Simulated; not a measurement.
# CrH4 (triplet): wave-function methods side by side at a displaced geometry (v2), def2-SVP

Aim: climb from Hartree-Fock through coupled cluster and multireference methods for CrH4 (triplet) at one geometry and basis, and see what each rung misses.

Program: an electronic-structure code, Gaussian basis. Level of theory: def2-SVP, core rule «outside noble gas», up to 9 orbitals frozen. These are calculated values, not measurements.

Plan: UHF; CCSD(T) on ROHF; CCSD(T) on UHF; CISD; CCSDT(Q) on ROHF; CCSDT(Q) on UHF; CASSCF and MRCISD+Q, 10 electrons in 10 orbitals; CASSCF and NEVPT2, 10 electrons in 10 orbitals.

16 further runs of the same task are left out: 5 that didn't finish, 11 set aside as unsound or not needed.

### 1 The geometry

The geometry is a PBE0/def2-TZVP stationary point (not a proven minimum) with its atoms shifted at random (size 0.100 Å).

5 atoms, charge 0, spin multiplicity 3.

Atoms are counted from 1 here; the program's logs count them from 0.

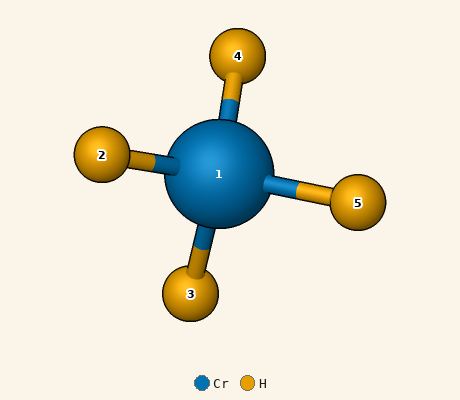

The structure; chromium blue, hydrogen amber; atoms are numbered from 1 in the order of the file.

Coordinates:

```xyz
5
CrH4
Cr    0.0066    0.0035    0.0008
H     0.7616    0.9332    0.9310
H    -1.0032   -0.9376    0.9255
H    -0.9169    0.8427   -0.9005
H     0.8184   -1.0178   -0.9974
```

In the tables R marks a restricted open-shell determinant and U an unrestricted one; 'valence' is the active space of 10 electrons in 10 orbitals; energies count from the table's Hartree-Fock row.

### 2 UHF

in.yaml reads:

```yaml
crystal:
  periodic: [false, false, false]
  atoms:
    - {symbol: Cr, position_ang: [0.006593, 0.003480, 0.000803]}
    - {symbol: H, position_ang: [0.761624, 0.933170, 0.930980]}
    - {symbol: H, position_ang: [-1.003171, -0.937578, 0.925498]}
    - {symbol: H, position_ang: [-0.916912, 0.842711, -0.900460]}
    - {symbol: H, position_ang: [0.818354, -1.017831, -0.997428]}
basis:
  gaussian: {orbitals: def2-SVP}
magnetization: {spin_polarized: true, initial_magnetization: 2}
hamiltonian: {xc: hf}
output: {orbitals: {seedname: orbitals}}
```

Started as:

```console
dft run in.yaml --threads 1 --pin off --events-out ev --progress --plain --max-ram 2393MiB
```

What it wrote:

```text
Functional definition: HF
  name "HF"
  cite "Fock, Z. Phys. 61, 126 (1930) doi:10.1007/BF01340294"
  parent pbe
  exchange = exact_x
  correlation = 0
559 factors; integrals over basis functions are off by at most 6.3e-4 eV
mean field evaluation 1: about -28440.5098 eV, gradient 1.3e1 eV
mean field evaluation 2: about -28440.5818 eV, gradient 1.3e1 eV
mean field evaluation 4: about -28442.1378 eV, gradient 5.8e0 eV
mean field evaluation 8: about -28441.6904 eV, gradient 5.3e0 eV
mean field evaluation 16: about -28443.3777 eV, gradient 8.8e-3 eV
mean field evaluation 32: about -28357.3371 eV, gradient 4.4e1 eV
mean field evaluation 64: about -28441.5126 eV, gradient 5.8e-1 eV
mean field evaluation 96: about -28443.3074 eV, gradient 5.3e-1 eV
mean field evaluation 128: about -28442.3846 eV, gradient 5.7e0 eV
mean field evaluation 160: about -28443.3150 eV, gradient 5.0e-1 eV
mean field evaluation 192: about -28439.3152 eV, gradient 1.4e1 eV
mean field evaluation 224: about -28443.2310 eV, gradient 9.0e-1 eV
mean field evaluation 256: about -28443.0037 eV, gradient 1.9e0 eV
mean field evaluation 288: about -28441.7950 eV, gradient 9.1e-1 eV
mean field evaluation 320: about -28441.3399 eV, gradient 1.2e0 eV
mean field evaluation 352: about -28440.7014 eV, gradient 8.9e0 eV
mean field evaluation 384: about -28434.2607 eV, gradient 2.6e1 eV
mean field evaluation 416: about -28438.6426 eV, gradient 5.7e0 eV
mean field -28443.37773259 eV, -1045.2748520588 hartree, gradient 2.0e-5 eV, S^2 3.225978; 5 other end points of the search recorded, 0 dependent functions left out
reference -28443.37773259 eV, -1045.2748520588 hartree; 15, 13 occupied and 36, 38 virtual orbitals, 559 factors
Total energy: -28443.37773259 eV, -1045.2748520588 hartree
```

Wall time 1.5 s (1 thread of AMD EPYC 9B45, shared host).

From the report: ⟨S²⟩ of the determinant 3.226 (pure triplet: 2.00). The determinant is far from a pure spin state, so its energy mixes those of several spin states (harmless only where they are near-degenerate, as at dissociation).

### 3 CCSD(T) on ROHF

in.yaml: that of step 2 with these lines changed.

```diff
@@ -10,4 +10,3 @@
   gaussian: {orbitals: def2-SVP}
-magnetization: {spin_polarized: true, initial_magnetization: 2}
-hamiltonian: {xc: hf}
-output: {orbitals: {seedname: orbitals}}
+magnetization: {spin_polarized: false, initial_magnetization: 2}
+correlation: {method: ccsd_t, electrons: outside_noble_gas}
```

The command is unchanged.

What it wrote:

```text
Functional definition: HF
  name "HF"
  cite "Fock, Z. Phys. 61, 126 (1930) doi:10.1007/BF01340294"
  parent pbe
  exchange = exact_x
  correlation = 0
559 factors; integrals over basis functions are off by at most 6.3e-4 eV
mean field evaluation 1: about -28440.2385 eV, gradient 1.4e1 eV
mean field evaluation 2: about -28440.3147 eV, gradient 1.4e1 eV
mean field evaluation 4: about -28441.7947 eV, gradient 5.6e0 eV
mean field evaluation 8: about -28441.9233 eV, gradient 3.0e-1 eV
mean field evaluation 16: about -28441.9246 eV, gradient 1.5e-6 eV
mean field evaluation 32: about -28441.4249 eV, gradient 1.0e1 eV
mean field evaluation 64: about -28440.4285 eV, gradient 3.2e0 eV
mean field evaluation 96: about -28435.8751 eV, gradient 3.1e1 eV
mean field evaluation 128: about -28438.3967 eV, gradient 2.4e0 eV
mean field evaluation 160: about -28439.1245 eV, gradient 1.5e-1 eV
mean field evaluation 192: about -28439.1582 eV, gradient 2.3e-4 eV
mean field evaluation 224: about -28439.3865 eV, gradient 1.4e0 eV
mean field evaluation 256: about -28435.5174 eV, gradient 2.1e1 eV
mean field -28441.92459246 eV, -1045.2214501439 hartree, gradient 1.5e-6 eV, S^2 2.000000; 5 other end points of the search recorded, 0 dependent functions left out
mean field evaluation 288: about -28443.2803 eV, gradient 2.9e0 eV
mean field evaluation 320: about -28412.6977 eV, gradient 2.3e1 eV
mean field evaluation 352: about -28441.2134 eV, gradient 4.0e0 eV
mean field evaluation 384: about -28443.3777 eV, gradient 2.8e-6 eV
mean field evaluation 416: about -28441.6715 eV, gradient 7.7e-1 eV
mean field evaluation 448: about -28442.1906 eV, gradient 1.0e1 eV
mean field evaluation 480: about -28443.3077 eV, gradient 6.6e-1 eV
mean field evaluation 512: about -28441.8501 eV, gradient 9.4e-1 eV
determinant -28441.92459246 eV, -1045.2214501439 hartree, with singles and doubles -28449.13000433 eV, -1045.4862441460 hartree
determinant -28439.15821072 eV, -1045.1197874901 hartree, with singles and doubles -28445.34858146 eV, -1045.3472794190 hartree
unrestricted determinant -28443.37773259 eV, -1045.2748520588 hartree, S^2 3.2260
9 core orbitals not correlated: weight in the atoms' cores, before any rotation towards them, 0.999 or more for the frozen orbitals, at most 0.000 for the correlated occupied ones
reference -28441.92459246 eV, -1045.2214501439 hartree; 6, 4 occupied and 36, 38 virtual orbitals, 559 factors
second order -6.16533619 eV of doubles, -0.03877819 eV of singles
cycle   1  -7.20757783 eV  change   -2.2e-3 eV  update   6.6e-3
cycle   2  -7.22276736 eV  change   -1.5e-2 eV  update   5.1e-3
cycle   3  -7.22040707 eV  change    2.4e-3 eV  update   2.7e-3
cycle   4  -7.22396503 eV  change   -3.6e-3 eV  update   1.4e-3
cycle   5  -7.22614100 eV  change   -2.2e-3 eV  update   8.8e-4
cycle   6  -7.22860213 eV  change   -2.5e-3 eV  update   5.4e-4
cycle   7  -7.22852359 eV  change    7.9e-5 eV  update   3.8e-4
cycle   8  -7.22857335 eV  change   -5.0e-5 eV  update   2.0e-4
cycle   9  -7.22838398 eV  change    1.9e-4 eV  update   7.3e-5
cycle  10  -7.22836342 eV  change    2.1e-5 eV  update   3.2e-5
cycle  11  -7.22838341 eV  change   -2.0e-5 eV  update   1.7e-5
cycle  12  -7.22837603 eV  change    7.4e-6 eV  update   1.0e-5
perturbative correction -0.42142757 eV, -0.0154871775 hartree
Total energy: -28449.57439605 eV, -1045.5025752408 hartree
```

Wall time 6 s (1 thread of AMD EPYC 9B45, shared host).

From the report: correlation -7.6498 eV; T1 0.083; largest double amplitude 0.08.

### 4 CCSD(T) on UHF

in.yaml: that of step 3 with these lines changed.

```diff
@@ -10,3 +10,3 @@
   gaussian: {orbitals: def2-SVP}
-magnetization: {spin_polarized: false, initial_magnetization: 2}
+magnetization: {spin_polarized: true, initial_magnetization: 2}
 correlation: {method: ccsd_t, electrons: outside_noble_gas}
```

Same command.

What it wrote:

```text
Functional definition: HF
  name "HF"
  cite "Fock, Z. Phys. 61, 126 (1930) doi:10.1007/BF01340294"
  parent pbe
  exchange = exact_x
  correlation = 0
559 factors; integrals over basis functions are off by at most 6.3e-4 eV
mean field evaluation 1: about -28440.5098 eV, gradient 1.3e1 eV
mean field evaluation 2: about -28440.5818 eV, gradient 1.3e1 eV
mean field evaluation 4: about -28442.1378 eV, gradient 5.8e0 eV
mean field evaluation 8: about -28441.6904 eV, gradient 5.3e0 eV
mean field evaluation 16: about -28443.3777 eV, gradient 8.8e-3 eV
mean field evaluation 32: about -28357.3371 eV, gradient 4.4e1 eV
mean field evaluation 64: about -28441.5126 eV, gradient 5.8e-1 eV
mean field evaluation 96: about -28442.0491 eV, gradient 1.4e1 eV
mean field evaluation 128: about -28441.5420 eV, gradient 5.8e0 eV
mean field evaluation 160: about -28441.8193 eV, gradient 8.6e-1 eV
mean field evaluation 192: about -28438.8442 eV, gradient 2.0e1 eV
mean field evaluation 224: about -28442.0026 eV, gradient 7.1e0 eV
mean field evaluation 256: about -28443.3776 eV, gradient 9.2e-2 eV
mean field evaluation 288: about -28438.3596 eV, gradient 2.0e1 eV
mean field evaluation 320: about -28441.7758 eV, gradient 3.9e-1 eV
mean field evaluation 352: about -28441.6785 eV, gradient 7.1e-1 eV
mean field evaluation 384: about -28441.5534 eV, gradient 2.9e-1 eV
mean field evaluation 416: about -28441.4257 eV, gradient 1.6e0 eV
mean field evaluation 448: about -28441.4864 eV, gradient 1.5e-1 eV
mean field evaluation 480: about -28441.8167 eV, gradient 1.6e-1 eV
mean field evaluation 512: about -28441.5180 eV, gradient 4.7e-1 eV
mean field evaluation 544: about -28441.4049 eV, gradient 1.7e0 eV
mean field evaluation 576: about -28441.3543 eV, gradient 5.3e-1 eV
mean field -28443.37773259 eV, -1045.2748520588 hartree, gradient 2.7e-6 eV, S^2 3.225978; 18 other end points of the search recorded, 0 dependent functions left out
determinant -28443.37773259 eV, -1045.2748520588 hartree, with singles and doubles -28449.17791531 eV, -1045.4880048423 hartree
determinant -28441.87293589 eV, -1045.2195518002 hartree, with singles and doubles -28447.11519957 eV, -1045.4122014372 hartree
determinant -28441.81559320 eV, -1045.2174444952 hartree, with singles and doubles -28447.02998886 eV, -1045.4090700010 hartree
determinant -28441.59443030 eV, -1045.2093169085 hartree, with singles and doubles -28446.86012286 eV, -1045.4028275408 hartree
determinant -28441.49416805 eV, -1045.2056323387 hartree, with singles and doubles -28446.75795444 eV, -1045.3990729206 hartree
9 core orbitals not correlated: weight in the atoms' cores, before any rotation towards them, 0.999 or more for the frozen orbitals, at most 0.000 for the correlated occupied ones
reference -28443.37773259 eV, -1045.2748520588 hartree; 6, 4 occupied and 36, 38 virtual orbitals, 559 factors
second order -4.32400789 eV of doubles, -0.00000000 eV of singles
cycle   1  -5.80384450 eV  change   -3.7e-3 eV  update   6.7e-3
cycle   2  -5.81741622 eV  change   -1.4e-2 eV  update   5.6e-3
cycle   3  -5.82608969 eV  change   -8.7e-3 eV  update   3.2e-3
cycle   4  -5.83635087 eV  change   -1.0e-2 eV  update   1.9e-3
cycle   5  -5.84401035 eV  change   -7.7e-3 eV  update   8.5e-4
cycle   6  -5.84566014 eV  change   -1.6e-3 eV  update   3.6e-4
cycle   7  -5.84606671 eV  change   -4.1e-4 eV  update   1.8e-4
cycle   8  -5.84621355 eV  change   -1.5e-4 eV  update   7.1e-5
cycle   9  -5.84625382 eV  change   -4.0e-5 eV  update   3.4e-5
cycle  10  -5.84630294 eV  change   -4.9e-5 eV  update   1.9e-5
cycle  11  -5.84632250 eV  change   -2.0e-5 eV  update   1.1e-5
cycle  12  -5.84631779 eV  change    4.7e-6 eV  update   6.2e-6
cycle  13  -5.84631539 eV  change    2.4e-6 eV  update   3.3e-6
perturbative correction -0.27347806 eV, -0.0100501333 hartree
WARN: the results are in doubt because among natural orbitals full CI differs from the method by -0.155 eV
Total energy: -28449.49752604 eV, -1045.4997503198 hartree
In doubt: among natural orbitals full CI differs from the method by -0.155 eV
```

It took 7.5 s on 1 thread of AMD EPYC 9B45, shared host.

From the report: ⟨S²⟩ of the determinant 3.226 (pure triplet: 2.00); correlation -6.1198 eV; T1 0.091; largest double amplitude 0.07. The determinant is far from a pure spin state, so its energy mixes those of several spin states (harmless only where they are near-degenerate, as at dissociation). Mind the lines of doubt at the end of the log.

### 5 CISD

in.yaml: that of step 4 with these lines changed.

```diff
@@ -10,3 +10,3 @@
   gaussian: {orbitals: def2-SVP}
-magnetization: {spin_polarized: true, initial_magnetization: 2}
-correlation: {method: ccsd_t, electrons: outside_noble_gas}
+magnetization: {spin_polarized: false, initial_magnetization: 2}
+correlation: {active_space: {ras: {orbitals: [4, 2, 36], electrons: 10, max_holes: 2, max_particles: 2}, fixed_orbitals: true}}
```

Same command.

What it wrote:

```text
Functional definition: HF
  name "HF"
  cite "Fock, Z. Phys. 61, 126 (1930) doi:10.1007/BF01340294"
  parent pbe
  exchange = exact_x
  correlation = 0
559 factors; integrals over basis functions are off by at most 6.3e-4 eV
mean field evaluation 1: about -28440.2385 eV, gradient 1.4e1 eV
mean field evaluation 2: about -28440.3147 eV, gradient 1.4e1 eV
mean field evaluation 4: about -28441.7947 eV, gradient 5.6e0 eV
mean field evaluation 8: about -28441.9233 eV, gradient 3.0e-1 eV
mean field evaluation 16: about -28441.9246 eV, gradient 1.5e-6 eV
mean field evaluation 32: about -28438.8758 eV, gradient 6.4e0 eV
mean field evaluation 64: about -28440.4076 eV, gradient 3.1e0 eV
mean field -28441.92459246 eV, -1045.2214501439 hartree, gradient 1.5e-6 eV, S^2 2.000000; 4 other end points of the search recorded, 0 dependent functions left out
reference -28441.92459246 eV, -1045.2214501439 hartree; 15, 13 occupied and 36, 38 virtual orbitals, 559 factors
state -28448.33314018 eV, -1045.4569599289 hartree
Total energy: -28448.33314018 eV, -1045.4569599289 hartree
```

Run time: 1.4 s. Hardware: 1 thread of AMD EPYC 9B45, shared host.

From the report: 185,796 determinants.

### 6 CCSDT(Q) on ROHF

in.yaml: that of step 5 with these lines changed.

```diff
@@ -11,2 +11,2 @@
 magnetization: {spin_polarized: false, initial_magnetization: 2}
-correlation: {active_space: {ras: {orbitals: [4, 2, 36], electrons: 10, max_holes: 2, max_particles: 2}, fixed_orbitals: true}}
+correlation: {method: ccsdt_q, electrons: outside_noble_gas}
```

Same command.

What it wrote:

```text
Functional definition: HF
  name "HF"
  cite "Fock, Z. Phys. 61, 126 (1930) doi:10.1007/BF01340294"
  parent pbe
  exchange = exact_x
  correlation = 0
1060 factors; integrals over basis functions are off by at most 1.7e-7 eV
mean field evaluation 1: about -28440.2258 eV, gradient 1.4e1 eV
mean field evaluation 2: about -28440.3135 eV, gradient 1.4e1 eV
mean field evaluation 4: about -28441.7950 eV, gradient 5.6e0 eV
mean field evaluation 8: about -28441.9233 eV, gradient 3.0e-1 eV
mean field evaluation 16: about -28441.9247 eV, gradient 1.6e-6 eV
mean field evaluation 32: about -28441.4190 eV, gradient 1.0e1 eV
mean field evaluation 64: about -28440.4286 eV, gradient 3.2e0 eV
mean field evaluation 96: about -28435.8755 eV, gradient 3.1e1 eV
mean field evaluation 128: about -28438.3969 eV, gradient 2.4e0 eV
mean field evaluation 160: about -28439.1245 eV, gradient 1.5e-1 eV
mean field evaluation 192: about -28439.1583 eV, gradient 2.3e-4 eV
mean field evaluation 224: about -28439.3865 eV, gradient 1.4e0 eV
mean field evaluation 256: about -28435.7458 eV, gradient 2.2e1 eV
mean field -28441.92466984 eV, -1045.2214529878 hartree, gradient 1.6e-6 eV, S^2 2.000000; 5 other end points of the search recorded, 0 dependent functions left out
mean field evaluation 288: about -28441.7026 eV, gradient 5.2e0 eV
mean field evaluation 320: about -28414.0409 eV, gradient 2.2e1 eV
mean field evaluation 352: about -28443.3695 eV, gradient 4.1e-1 eV
mean field evaluation 384: about -28443.3777 eV, gradient 4.0e-2 eV
mean field evaluation 416: about -28441.6566 eV, gradient 8.3e-1 eV
mean field evaluation 448: about -28441.6942 eV, gradient 8.7e-1 eV
mean field evaluation 480: about -28443.3776 eV, gradient 1.1e-1 eV
mean field evaluation 512: about -28441.4348 eV, gradient 2.1e0 eV
mean field evaluation 544: about -28443.3632 eV, gradient 4.8e-1 eV
determinant -28441.92466984 eV, -1045.2214529878 hartree, with singles and doubles -28449.13006024 eV, -1045.4862462010 hartree
determinant -28439.15829855 eV, -1045.1197907178 hartree, with singles and doubles -28445.34866610 eV, -1045.3472825294 hartree
unrestricted determinant -28443.37778382 eV, -1045.2748539413 hartree, S^2 3.2260
9 core orbitals not correlated: weight in the atoms' cores, before any rotation towards them, 0.999 or more for the frozen orbitals, at most 0.000 for the correlated occupied ones
reference -28441.92466984 eV, -1045.2214529878 hartree; 6, 4 occupied and 36, 38 virtual orbitals, 1060 factors
second order -6.16534674 eV of doubles, -0.03877740 eV of singles
cycle   1  -6.08723072 eV  change    1.2e-1 eV  update   2.2e-1
cycle   2  -6.95621173 eV  change   -8.7e-1 eV  update   1.6e-1
cycle   3  -7.69488429 eV  change   -7.4e-1 eV  update   6.4e-2
cycle   4  -7.68657116 eV  change    8.3e-3 eV  update   3.1e-2
cycle   5  -7.70014511 eV  change   -1.4e-2 eV  update   1.8e-2
cycle   6  -7.72424682 eV  change   -2.4e-2 eV  update   1.0e-2
cycle   7  -7.74368845 eV  change   -1.9e-2 eV  update   7.7e-3
cycle   8  -7.75100847 eV  change   -7.3e-3 eV  update   5.5e-3
cycle   9  -7.75862773 eV  change   -7.6e-3 eV  update   4.3e-3
cycle  10  -7.76545389 eV  change   -6.8e-3 eV  update   3.3e-3
cycle  11  -7.77190034 eV  change   -6.4e-3 eV  update   2.1e-3
cycle  12  -7.77478952 eV  change   -2.9e-3 eV  update   1.2e-3
cycle  13  -7.77499357 eV  change   -2.0e-4 eV  update   7.3e-4
cycle  14  -7.77674963 eV  change   -1.8e-3 eV  update   5.1e-4
cycle  15  -7.77731401 eV  change   -5.6e-4 eV  update   2.5e-4
cycle  16  -7.77734653 eV  change   -3.3e-5 eV  update   1.6e-4
cycle  17  -7.77737100 eV  change   -2.4e-5 eV  update   1.1e-4
cycle  18  -7.77736175 eV  change    9.3e-6 eV  update   7.8e-5
cycle  19  -7.77730862 eV  change    5.3e-5 eV  update   5.2e-5
cycle  20  -7.77736777 eV  change   -5.9e-5 eV  update   3.3e-5
cycle  21  -7.77738331 eV  change   -1.6e-5 eV  update   2.2e-5
cycle  22  -7.77737925 eV  change    4.1e-6 eV  update   1.7e-5
cycle  23  -7.77737616 eV  change    3.1e-6 eV  update   1.4e-5
cycle  24  -7.77737914 eV  change   -3.0e-6 eV  update   8.8e-6
cycle  25  -7.77738166 eV  change   -2.5e-6 eV  update   6.2e-6
cycle  26  -7.77739598 eV  change   -1.4e-5 eV  update   4.0e-6
cycle  27  -7.77740813 eV  change   -1.2e-5 eV  update   2.9e-6
cycle  28  -7.77741504 eV  change   -6.9e-6 eV  update   2.0e-6
cycle  29  -7.77741782 eV  change   -2.8e-6 eV  update   1.3e-6
cycle  30  -7.77741839 eV  change   -5.7e-7 eV  update   8.6e-7
cycle  31  -7.77741807 eV  change    3.2e-7 eV  update   6.0e-7
cycle  32  -7.77741872 eV  change   -6.5e-7 eV  update   4.4e-7
cycle  33  -7.77741941 eV  change   -6.8e-7 eV  update   2.9e-7
perturbative correction 0.06981695 eV, 0.0025657255 hartree
Total energy: -28449.63227230 eV, -1045.5047021537 hartree
```

It took 35 s on 1 thread of AMD EPYC 9B45, shared host; peak memory 0.51 GiB.

From the report: correlation -7.7076 eV; T1 0.071; largest double amplitude 0.09.

(Continued in part 2 of 2.)
